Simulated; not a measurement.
# Infrared spectrum of Zn₂SeS from first principles

Zn₂SeS in the tetragonal space group P4̄m2, a = 3.861 Å and c = 5.460 Å. The modes were computed with PBEsol+D4 by linear response (a plane-wave cutoff of 420 eV and 8 × 8 × 6 k-points), at the computed lattice constants. Each line is drawn with a width of 8 cm⁻¹, chosen for the plot; the lines are those of transverse modes, and the longitudinal ones of polar modes lie higher.

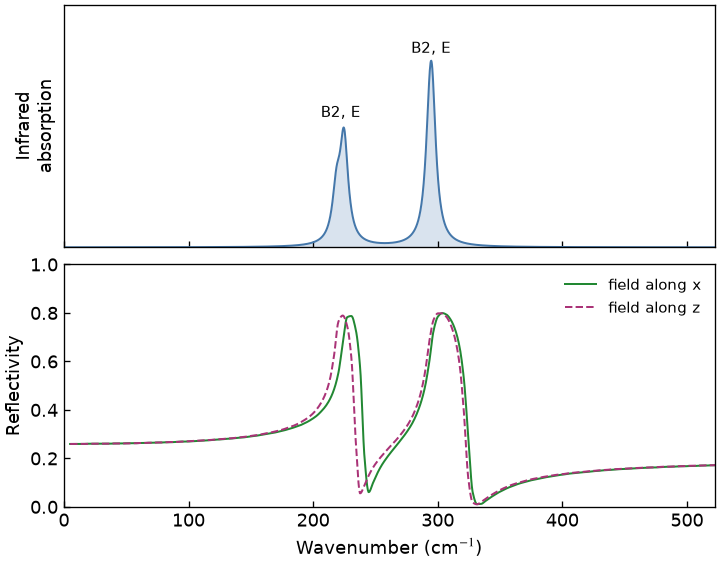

The primitive cell has four atoms, so there are 9 optical modes at the zone centre; they fall on six frequencies. The strongest infrared line is the E one at 295.3 cm⁻¹. The vibrations raise the dielectric constant from 6.71 (electrons alone) to 9.45. The reflectivity treats each mode as an oscillator whose damping is assumed to be 2 % of its frequency.

The run says nothing on whether this crystal structure is the stable one.

Cost of the run (DFPT phonons, PBEsol+D4, Zn2SeS, 4 atoms, k-mesh 8×8×6, cutoff 420 eV): 1.9 min of wall time on 2 threads of AMD EPYC 9R45 (Zen 5), shared host.
